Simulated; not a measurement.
# Geometry relaxation of Sn₃HC (part 1 of 2)

- system: Sn₃HC (slab, 5 atoms in the cell)
- method: DFT PBEsol, scalar-relativistic, plane waves, PAW, no spin polarisation

The structure derives from an entry of the Crystallography Open Database. The input holds or restrains some coordinates. It belongs to a series of runs on one base structure; here: CH put at a bridge Sn-Sn site. Figures and captions count atoms from 1; the log counts them from 0 in places.

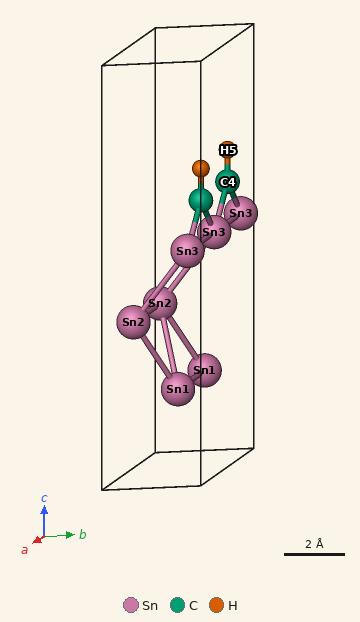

The input geometry (ball-and-stick view of the 2 × 1 repeat of the cell, with the vacuum cut short, seen slightly off an axis; atoms are numbered from 1 in the order of the input).

**Input file**
```yaml
crystal:
  lattice:
    - [3.2346532702, 0.0, 0.0]
    - [-1.6173266351, 3.0060423329, 0.0]
    - [0.0, 0.0, 25.5531643528]
  atoms:
    - { symbol: Sn, position: [0.2894711544, 0.5789423088, 0.3326398204] }
    - { symbol: Sn, position: [0.6068110821, 0.2136221641, 0.4333694818] }
    - { symbol: Sn, position: [0.92360209, 0.8472041801, 0.534124724] }
    - { symbol: C, position: [0.42360209, 0.8472041801, 0.589695141] }
    - { symbol: H, position: [0.42360209, 0.8472041801, 0.6327426472] }
basis:
  ecutwfc: 420
kpoints:
  mp_grid: { grid: [10, 10, 1] }
hamiltonian:
  xc: pbesol
scf:
  occupations: { method: gaussian, width: 0.1 }
output:
  forces: true
  eigenvalues: true
  write_density: true
  write_potential: true
  elf: true
  volumetric_format: npy
relax:
  adjacent_minimum: "off"
  f_tol: 0.03
  max_steps: 70
  constraints: [{ sites: [0] }]
efield:
  axis: 3
  dipole_correction: true
  ramp_width: 0.04
```

Hardware: 1 thread of AMD EPYC (Zen 3), 189 GiB of memory available, shared host.

Command:
```bash
dft run input.yaml --threads 1 --pin off --max-ram 2560MiB --backend cpu --events-out ev --progress --plain --runs-dir out
```

**The program's output**
```
Engine: dft, x86_64-unknown-linux-gnu
Pseudopotentials: kind: paw
Pseudopotential: Sn, paw, valence charge 14, recommended cutoff 420 eV (normal), Sn.paw
Pseudopotential: C, paw, valence charge 4, recommended cutoff 420 eV (normal), C.paw
Pseudopotential: H, paw, valence charge 1, recommended cutoff 420 eV (normal), H.paw
Functional definition: PBEsol
  exchange = pbesol_x
  correlation = pbesol_c
Crystal: 5 atoms, lattice volume = 248.466 Å³
Basis set: ecut = 420 eV, 4915 PW (Γ), exchange–correlation on 48×48×360 points (8 copies of the dense FFT grid, shifted against one another)
Bands: 29, of which v1, the nominal top of the filled ones, is band 24 counted from 1 (23 counted from 0)
Symmetry: 2 space group operations
Space group: Cm (ITA 8), of the structure as read, at distance tolerance 6.3e-5 Å
k-points: 31 of 100 (time reversal used)
Non-local potential: Sn, projectors of the file, l = 0: 2, l = 1: 2, l = 2: 2, l = 3: 2
Non-local potential: C, projectors of the file, l = 0: 2, l = 1: 2, l = 2: 1
Non-local potential: H, projectors of the file, l = 0: 2, l = 1: 1
PAW form: soft (Blöchl's): semilocal exchange-correlation on the pseudo side does not see the compensation charge
PAW frozen core: Sn, regenerated for the run's functional, and the local potential with it (the file was generated under x = pbe(κ = 0.804, μ = 0.2195149727645171), c = pbe(β = 0.06672455060314922))
PAW frozen core: C, regenerated for the run's functional, and the local potential with it (the file was generated under x = pbe(κ = 0.804, μ = 0.2195149727645171), c = pbe(β = 0.06672455060314922))
PAW one-centre angular grid: Sn, 590 points (default); XC on 64 Gauss nodes
PAW one-centre angular grid: C, 110 points (default); XC on 64 Gauss nodes
PAW one-centre angular grid: H, 110 points (default); XC on 64 Gauss nodes
Initial density: superposition of atomic densities (neutral atoms: chi_scale 0, normalization atom), corrected by the library's trained network
Initial wavefunctions: pseudopotential atomic-orbital guess
Functional: x = pbesol(κ = 0.804, μ = 0.12345679012345678), c = pbesol(β = 0.046)
SCF iter   1: F=—  HF=-18107.971135 eV  |F-HF|=—  |Δ(HF+E_count)|=         —  Δρ=3.23e-3  dr2=5.76e-1  ethr=1.77e-3  p=0.045 e·Å  D=3.25e-2 V/Å  ΔV_dip=-0.83 eV  dr2_dipole=2.13e-1  V_vac-E_F(+/−)=3.62/4.45 eV  ⟨swp⟩=9.2  Hψ=4736  notcnv=0
efield: sawtooth ramp at fractional position 0.9627 (placed from the atoms, in the widest stretch of the axis that holds none; the zero of the levels goes with the place), width 0.0400; the density the first Hamiltonian is built on has a dipole p = 0.045 e·Å; the dipole correction subtracts the counter field D = 3.25e-2 V/Å, which shifts the + side's vacuum level by -0.83 eV against the − side's; the planar-averaged density in the ramp window peaks in size at 1.2e-5 e/Å³
preconditioner: auto → LDOS  [metal: Δε(μ)=0.012 eV  Ē_g=17.944 eV  σ=0.100 eV  W_gap=0.07  n_scr=16 (ndim 8)  ℏωp=16.1 eV  f_vac=0.595  D(μ)=4.21/eV (n_scr^D=14)  β→1.0]
SCF iter   2: F=—  HF=-18107.950997 eV  |F-HF|=—  |Δ(HF+E_count)|=   2.01e-2  Δρ=1.68e-3  dr2=1.64e-2  ethr=1.23e-3  p=0.025 e·Å  D=1.79e-2 V/Å  ΔV_dip=-0.46 eV  dr2_dipole=8.23e-4  V_vac-E_F(+/−)=3.87/4.33 eV  ⟨swp⟩=2.1  Hψ=1234  notcnv=0  defer=28
SCF iter   3: F=—  HF=-18107.949312 eV  |F-HF|=—  |Δ(HF+E_count)|=   1.68e-3  Δρ=9.81e-4  dr2=9.82e-3  ethr=3.49e-5  p=0.023 e·Å  D=1.66e-2 V/Å  ΔV_dip=-0.42 eV  dr2_dipole=2.88e-3  V_vac-E_F(+/−)=3.89/4.31 eV  ⟨swp⟩=2.1  Hψ=1654  notcnv=0  defer=28
SCF iter   4: F=—  HF=-18107.948247 eV  |F-HF|=—  |Δ(HF+E_count)|=   1.07e-3  Δρ=2.85e-4  dr2=4.10e-4  ethr=2.09e-5  p=0.022 e·Å  D=1.57e-2 V/Å  ΔV_dip=-0.40 eV  dr2_dipole=3.05e-5  V_vac-E_F(+/−)=3.91/4.31 eV  ⟨swp⟩=2.0  Hψ=1430  notcnv=0  defer=28
SCF iter   5: F=—  HF=-18107.948235 eV  |F-HF|=—  |Δ(HF+E_count)|=   1.23e-5  Δρ=6.26e-5  dr2=2.64e-5  ethr=8.71e-7  p=0.022 e·Å  D=1.57e-2 V/Å  ΔV_dip=-0.40 eV  dr2_dipole=9.97e-7  V_vac-E_F(+/−)=3.91/4.31 eV  ⟨swp⟩=2.0  Hψ=1592  notcnv=0  defer=28
SCF iter   6: F=-18107.948240 eV  HF=-18107.948239 eV  |F-HF|=1.79e-7  |Δ(HF+E_count)|=   4.51e-6  Δρ=1.80e-5  dr2=1.03e-6  ethr=4.79e-8  p=0.022 e·Å  D=1.57e-2 V/Å  ΔV_dip=-0.40 eV  dr2_dipole=1.31e-8  V_vac-E_F(+/−)=3.91/4.31 eV  ⟨swp⟩=19.5  Hψ=9944  notcnv=0
SCF 1 converged in 6 iterations: F = -18107.948240 eV  dr2 = 1.03e-6
  greatest PAW one-centre occupation: 0.992 electrons in one spin orbital (limit 2), on the Sn atom at site 2 (counted from 0), in its partial waves of l = 2
relax step   1: F+E_penalty+E_count = -18107.94823952 eV  Δ(F+E_penalty+E_count) = +0.000e0 eV  max|allowed force component| = 1.829e0 eV/Å  Δτ_max = 0.0000 Å  (6 SCF iters, dr2 threshold 2.25e-5 eV, accepted)
Initial density: handed on by an earlier stage of this run
Initial wavefunctions: those handed on with the density
SCF iter   1: F=—  HF=-18108.213356 eV  |F-HF|=—  |Δ(HF+E_count)|=         —  Δρ=1.31e-2  dr2=2.37e0  ethr=3.10e-3  p=0.022 e·Å  D=1.57e-2 V/Å  ΔV_dip=-0.40 eV  dr2_dipole=7.22e-1  V_vac-E_F(+/−)=4.00/4.40 eV  ⟨swp⟩=4.9  Hψ=2630  notcnv=0  defer=9
efield: sawtooth ramp at fractional position 0.9627 (handed on by an earlier solve), width 0.0400; the density the first Hamiltonian is built on has a dipole p = 0.022 e·Å; the dipole correction subtracts the counter field D = 1.57e-2 V/Å, which shifts the + side's vacuum level by -0.40 eV against the − side's; the planar-averaged density in the ramp window peaks in size at 1.2e-6 e/Å³
preconditioner: auto → LDOS  [metal: Δε(μ)=0.009 eV  Ē_g=18.021 eV  σ=0.100 eV  W_gap=0.05  n_scr=16 (ndim 8)  ℏωp=16.1 eV  f_vac=0.588  D(μ)=3.03/eV (n_scr^D=12)  β→1.0]
SCF iter   2: F=—  HF=-18108.115654 eV  |F-HF|=—  |Δ(HF+E_count)|=   9.77e-2  Δρ=2.65e-3  dr2=2.17e-2  ethr=3.10e-3  p=0.017 e·Å  D=1.22e-2 V/Å  ΔV_dip=-0.31 eV  dr2_dipole=9.79e-4  V_vac-E_F(+/−)=3.98/4.29 eV  ⟨swp⟩=1.8  Hψ=1219  notcnv=0  defer=24
SCF iter   3: F=—  HF=-18108.117271 eV  |F-HF|=—  |Δ(HF+E_count)|=   1.62e-3  Δρ=8.48e-4  dr2=2.58e-3  ethr=4.61e-5  p=0.017 e·Å  D=1.22e-2 V/Å  ΔV_dip=-0.31 eV  dr2_dipole=4.15e-7  V_vac-E_F(+/−)=3.98/4.29 eV  ⟨swp⟩=2.1  Hψ=1395  notcnv=0  defer=27
SCF iter   4: F=—  HF=-18108.116592 eV  |F-HF|=—  |Δ(HF+E_count)|=   6.79e-4  Δρ=2.84e-4  dr2=3.43e-4  ethr=5.49e-6  p=0.018 e·Å  D=1.28e-2 V/Å  ΔV_dip=-0.33 eV  dr2_dipole=2.11e-5  V_vac-E_F(+/−)=3.97/4.29 eV  ⟨swp⟩=2.0  Hψ=1339  notcnv=0  defer=27
SCF iter   5: F=-18108.116511 eV  HF=-18108.116553 eV  |F-HF|=4.19e-5  |Δ(HF+E_count)|=   3.96e-5  Δρ=9.08e-5  dr2=5.34e-5  ethr=2.13e-7  p=0.018 e·Å  D=1.29e-2 V/Å  ΔV_dip=-0.33 eV  dr2_dipole=6.14e-6  V_vac-E_F(+/−)=3.96/4.29 eV  ⟨swp⟩=18.3  Hψ=9478  notcnv=0
SCF 2 converged in 5 iterations: F = -18108.116511 eV  dr2 = 5.34e-5
relax step   2: F+E_penalty+E_count = -18108.11651096 eV  Δ(F+E_penalty+E_count) = -1.683e-1 eV  max|allowed force component| = 3.028e-1 eV/Å  Δτ_max = 0.1907 Å  (5 SCF iters, dr2 threshold 1.00e-4 eV, accepted)
[... from here on the SCF iterations and repeated set-up lines of each step are left out, up to the last step ...]
SCF 3 converged in 9 iterations: F = -18108.149052 eV  dr2 = 1.37e-9
relax step   3: F+E_penalty+E_count = -18108.14905178 eV  Δ(F+E_penalty+E_count) = -3.254e-2 eV  max|allowed force component| = 2.629e-1 eV/Å  Δτ_max = 0.1696 Å  (9 SCF iters, dr2 threshold 5.73e-6 eV, accepted)
SCF 4 converged in 8 iterations: F = -18108.243837 eV  dr2 = 6.35e-9
relax step   4: F+E_penalty+E_count = -18108.24383686 eV  Δ(F+E_penalty+E_count) = -9.479e-2 eV  max|allowed force component| = 6.692e-1 eV/Å  Δτ_max = 0.1950 Å  (8 SCF iters, dr2 threshold 4.32e-6 eV, accepted)
SCF 5 converged in 5 iterations: F = -18108.509745 eV  dr2 = 2.35e-5
relax step   5: F+E_penalty+E_count = -18108.50974482 eV  Δ(F+E_penalty+E_count) = -2.659e-1 eV  max|allowed force component| = 1.228e0 eV/Å  Δτ_max = 0.1947 Å  (5 SCF iters, dr2 threshold 1.00e-4 eV, accepted)
SCF 6 converged in 6 iterations: F = -18108.976274 eV  dr2 = 6.41e-6
relax step   6: F+E_penalty+E_count = -18108.97627369 eV  Δ(F+E_penalty+E_count) = -4.665e-1 eV  max|allowed force component| = 1.652e0 eV/Å  Δτ_max = 0.1938 Å  (6 SCF iters, dr2 threshold 1.00e-4 eV, accepted)
SCF 7 converged in 5 iterations: F = -18109.386315 eV  dr2 = 4.17e-6
relax step   7: F+E_penalty+E_count = -18109.38631536 eV  Δ(F+E_penalty+E_count) = -4.100e-1 eV  max|allowed force component| = 1.286e0 eV/Å  Δτ_max = 0.1944 Å  (5 SCF iters, dr2 threshold 1.00e-4 eV, accepted)
SCF 8 converged in 5 iterations: F = -18109.198224 eV  dr2 = 1.07e-5
relax step   8: F+E_penalty+E_count = -18109.19822430 eV  Δ(F+E_penalty+E_count) = +1.881e-1 eV  max|allowed force component| = 3.817e0 eV/Å  Δτ_max = 0.1953 Å  (5 SCF iters, dr2 threshold 1.00e-4 eV, rejected (line search))
SCF 9 converged in 8 iterations: F = -18109.520335 eV  dr2 = 1.26e-9
relax step   9: F+E_penalty+E_count = -18109.52033516 eV  Δ(F+E_penalty+E_count) = -1.340e-1 eV  max|allowed force component| = 2.049e-1 eV/Å  Δτ_max = 0.0941 Å  (8 SCF iters, accepted)
SCF 10 converged in 8 iterations: F = -18109.541352 eV  dr2 = 1.97e-9
relax step  10: F+E_penalty+E_count = -18109.54135230 eV  Δ(F+E_penalty+E_count) = -2.102e-2 eV  max|allowed force component| = 1.016e-1 eV/Å  Δτ_max = 0.0995 Å  (8 SCF iters, dr2 threshold 2.62e-6 eV, accepted)
SCF 11 converged in 10 iterations: F = -18109.557625 eV  dr2 = 1.13e-10
relax step  11: F+E_penalty+E_count = -18109.55762499 eV  Δ(F+E_penalty+E_count) = -1.627e-2 eV  max|allowed force component| = 6.710e-2 eV/Å  Δτ_max = 0.1479 Å  (10 SCF iters, accepted)
SCF 12 converged in 9 iterations: F = -18109.566807 eV  dr2 = 2.15e-8
relax step  12: F+E_penalty+E_count = -18109.56680667 eV  Δ(F+E_penalty+E_count) = -9.182e-3 eV  max|allowed force component| = 1.016e-1 eV/Å  Δτ_max = 0.1961 Å  (9 SCF iters, dr2 threshold 1.11e-6 eV, accepted)
SCF 13 converged in 7 iterations: F = -18109.568830 eV  dr2 = 2.21e-7
relax step  13: F+E_penalty+E_count = -18109.56883027 eV  Δ(F+E_penalty+E_count) = -2.024e-3 eV  max|allowed force component| = 7.579e-2 eV/Å  Δτ_max = 0.1031 Å  (7 SCF iters, dr2 threshold 4.50e-6 eV, accepted)
SCF 14 converged in 7 iterations: F = -18109.570982 eV  dr2 = 3.80e-8
relax step  14: F+E_penalty+E_count = -18109.57098174 eV  Δ(F+E_penalty+E_count) = -2.151e-3 eV  max|allowed force component| = 4.299e-2 eV/Å  Δτ_max = 0.0864 Å  (7 SCF iters, dr2 threshold 3.19e-6 eV, accepted)
SCF 15 converged in 7 iterations: F = -18109.572516 eV  dr2 = 1.66e-8
relax step  15: F+E_penalty+E_count = -18109.57251564 eV  Δ(F+E_penalty+E_count) = -1.534e-3 eV  max|allowed force component| = 9.875e-2 eV/Å  Δτ_max = 0.1535 Å  (7 SCF iters, accepted)
SCF 16 converged in 8 iterations: F = -18109.578203 eV  dr2 = 1.44e-8
relax step  16: F+E_penalty+E_count = -18109.57820325 eV  Δ(F+E_penalty+E_count) = -5.688e-3 eV  max|allowed force component| = 2.013e-2 eV/Å  Δτ_max = 0.1415 Å  (8 SCF iters, dr2 threshold 3.14e-6 eV, accepted)
SCF 17 converged in 2 iterations: F = -18109.578203 eV  dr2 = 3.68e-9
relax step  17: F+E_penalty+E_count = -18109.57820326 eV  Δ(F+E_penalty+E_count) = -6.999e-9 eV  max|allowed force component| = 2.014e-2 eV/Å  Δτ_max = 0.0000 Å  (2 SCF iters, accepted)
SCF 18 converged in 9 iterations: F = -18109.581901 eV  dr2 = 1.37e-9
relax step  18: F+E_penalty+E_count = -18109.58190075 eV  Δ(F+E_penalty+E_count) = -3.697e-3 eV  max|allowed force component| = 7.951e-2 eV/Å  Δτ_max = 0.1958 Å  (9 SCF iters, accepted)
SCF 19 converged in 9 iterations: F = -18109.585801 eV  dr2 = 1.35e-9
relax step  19: F+E_penalty+E_count = -18109.58580111 eV  Δ(F+E_penalty+E_count) = -3.900e-3 eV  max|allowed force component| = 2.848e-2 eV/Å  Δτ_max = 0.1965 Å  (9 SCF iters, dr2 threshold 6.32e-6 eV, accepted)
SCF 20 converged in 2 iterations: F = -18109.585801 eV  dr2 = 9.98e-10
relax step  20: F+E_penalty+E_count = -18109.58580111 eV  Δ(F+E_penalty+E_count) = -1.164e-10 eV  max|allowed force component| = 2.849e-2 eV/Å  Δτ_max = 0.0000 Å  (2 SCF iters, accepted)
SCF 21 converged in 8 iterations: F = -18109.589564 eV  dr2 = 4.29e-9
relax step  21: F+E_penalty+E_count = -18109.58956377 eV  Δ(F+E_penalty+E_count) = -3.763e-3 eV  max|allowed force component| = 1.206e-1 eV/Å  Δτ_max = 0.1936 Å  (8 SCF iters, accepted)
SCF 22 converged in 5 iterations: F = -18109.587961 eV  dr2 = 9.93e-6
relax step  22: F+E_penalty+E_count = -18109.58796070 eV  Δ(F+E_penalty+E_count) = +1.603e-3 eV  max|allowed force component| = 3.345e-1 eV/Å  Δτ_max = 0.1923 Å  (5 SCF iters, dr2 threshold 1.45e-5 eV, rejected (line search))
SCF 23 converged in 8 iterations: F = -18109.593545 eV  dr2 = 2.49e-9
relax step  23: F+E_penalty+E_count = -18109.59354465 eV  Δ(F+E_penalty+E_count) = -3.981e-3 eV  max|allowed force component| = 1.872e-2 eV/Å  Δτ_max = 0.0938 Å  (8 SCF iters, accepted)
SCF iter   1: F=—  HF=-18109.625181 eV  |F-HF|=—  |Δ(HF+E_count)|=         —  Δρ=6.31e-3  dr2=7.39e-2  ethr=1.69e-3  p=0.020 e·Å  D=1.46e-2 V/Å  ΔV_dip=-0.37 eV  dr2_dipole=9.60e-5  V_vac-E_F(+/−)=3.42/3.79 eV  ⟨swp⟩=4.2  Hψ=2526  notcnv=0  defer=16
efield: sawtooth ramp at fractional position 0.9627 (handed on by an earlier solve), width 0.0400; the density the first Hamiltonian is built on has a dipole p = 0.020 e·Å; the dipole correction subtracts the counter field D = 1.46e-2 V/Å, which shifts the + side's vacuum level by -0.37 eV against the − side's; the planar-averaged density in the ramp window peaks in size at 1.3e-6 e/Å³
preconditioner: auto → LDOS  [metal: Δε(μ)=0.004 eV  Ē_g=18.447 eV  σ=0.100 eV  W_gap=0.02  n_scr=16 (ndim 8)  ℏωp=16.1 eV  f_vac=0.598  D(μ)=1.29/eV (n_scr^D=6)  β→1.0]
SCF iter   2: F=—  HF=-18109.605933 eV  |F-HF|=—  |Δ(HF+E_count)|=   1.92e-2  Δρ=2.72e-3  dr2=2.11e-2  ethr=1.57e-4  p=0.021 e·Å  D=1.52e-2 V/Å  ΔV_dip=-0.39 eV  dr2_dipole=6.45e-6  V_vac-E_F(+/−)=3.40/3.79 eV  ⟨swp⟩=2.3  Hψ=1598  notcnv=0  defer=29
SCF iter   3: F=—  HF=-18109.597348 eV  |F-HF|=—  |Δ(HF+E_count)|=   8.58e-3  Δρ=3.75e-4  dr2=3.45e-4  ethr=4.48e-5  p=0.021 e·Å  D=1.50e-2 V/Å  ΔV_dip=-0.38 eV  dr2_dipole=6.27e-6  V_vac-E_F(+/−)=3.41/3.79 eV  ⟨swp⟩=2.1  Hψ=1333  notcnv=0  defer=29
SCF iter   4: F=—  HF=-18109.597250 eV  |F-HF|=—  |Δ(HF+E_count)|=   9.79e-5  Δρ=1.06e-4  dr2=2.96e-5  ethr=7.34e-7  p=0.020 e·Å  D=1.49e-2 V/Å  ΔV_dip=-0.38 eV  dr2_dipole=3.26e-8  V_vac-E_F(+/−)=3.41/3.79 eV  ⟨swp⟩=2.5  Hψ=1407  notcnv=0  defer=29
SCF iter   5: F=—  HF=-18109.597230 eV  |F-HF|=—  |Δ(HF+E_count)|=   2.03e-5  Δρ=1.71e-5  dr2=8.68e-7  ethr=6.29e-8  p=0.020 e·Å  D=1.49e-2 V/Å  ΔV_dip=-0.38 eV  dr2_dipole=2.35e-7  V_vac-E_F(+/−)=3.41/3.79 eV  ⟨swp⟩=2.0  Hψ=1394  notcnv=0  defer=28
SCF iter   6: F=—  HF=-18109.597231 eV  |F-HF|=—  |Δ(HF+E_count)|=   1.45e-6  Δρ=6.86e-6  dr2=2.61e-7  ethr=2.13e-10  p=0.020 e·Å  D=1.49e-2 V/Å  ΔV_dip=-0.38 eV  dr2_dipole=2.06e-8  V_vac-E_F(+/−)=3.41/3.79 eV  ⟨swp⟩=17.5  Hψ=8135  notcnv=0
iter 7 did not close the SCF: its close was put off until two iterations running show no level that it waits for move by more than its bar (scf_convergence_deferred on its scf_iter line)
SCF iter   7: F=-18109.597231 eV  HF=-18109.597231 eV  |F-HF|=1.51e-8  |Δ(HF+E_count)|=   3.33e-8  Δρ=1.51e-6  dr2=2.99e-8  ethr=2.13e-10  p=0.020 e·Å  D=1.49e-2 V/Å  ΔV_dip=-0.38 eV  dr2_dipole=1.40e-8  V_vac-E_F(+/−)=3.41/3.79 eV  ⟨swp⟩=12.2  Hψ=7170  notcnv=0
SCF iter   8: F=-18109.597231 eV  HF=-18109.597231 eV  |F-HF|=7.57e-10  |Δ(HF+E_count)|=   1.17e-8  Δρ=5.83e-7  dr2=3.90e-9  ethr=6.36e-11  p=0.020 e·Å  D=1.48e-2 V/Å  ΔV_dip=-0.38 eV  dr2_dipole=1.75e-9  V_vac-E_F(+/−)=3.41/3.79 eV  ⟨swp⟩=9.0  Hψ=6088  notcnv=0
SCF 24 converged in 8 iterations: F = -18109.597231 eV  dr2 = 3.90e-9
relax step  24: F+E_penalty+E_count = -18109.59723147 eV  Δ(F+E_penalty+E_count) = -3.687e-3 eV  max|allowed force component| = 1.879e-2 eV/Å  Δτ_max = 0.0975 Å  (8 SCF iters, accepted)
```

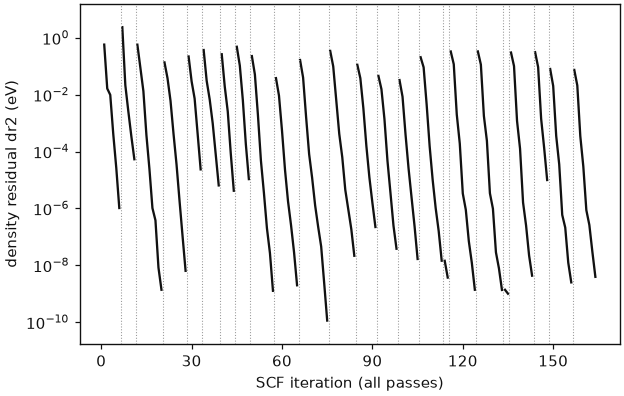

Convergence of the self-consistent field: density residual dr2 against the SCF iteration. The dotted lines part the SCF passes of the relaxation: geometry steps, rejected trials and re-solves on a re-selected basis. The 24 passes take 2 to 10 iterations each, 164 in all.

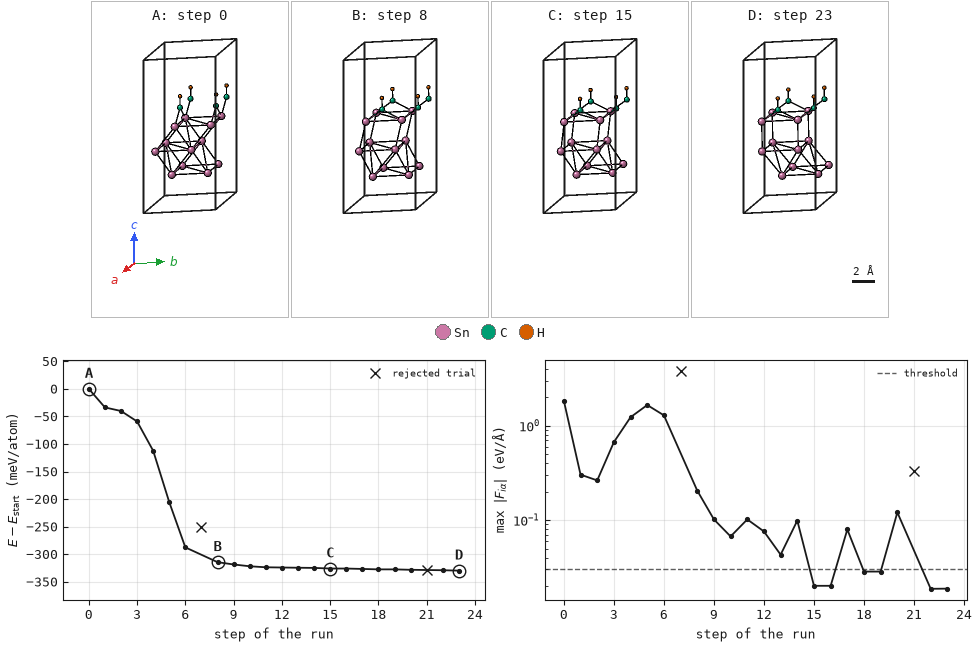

Frames of the restrained relaxation (ball-and-stick view of the 2 × 2 repeat of the cell, with the vacuum cut short, seen slightly off an axis) above the curves, on which the letters mark them (the first geometry is step 0 here and step 1 in the log).

The PBEsol relaxation behind this (5 atoms in its input) took 19 min of wall time on one thread of AMD EPYC (Zen 3). The machine was shared with other jobs. The program was a development build.
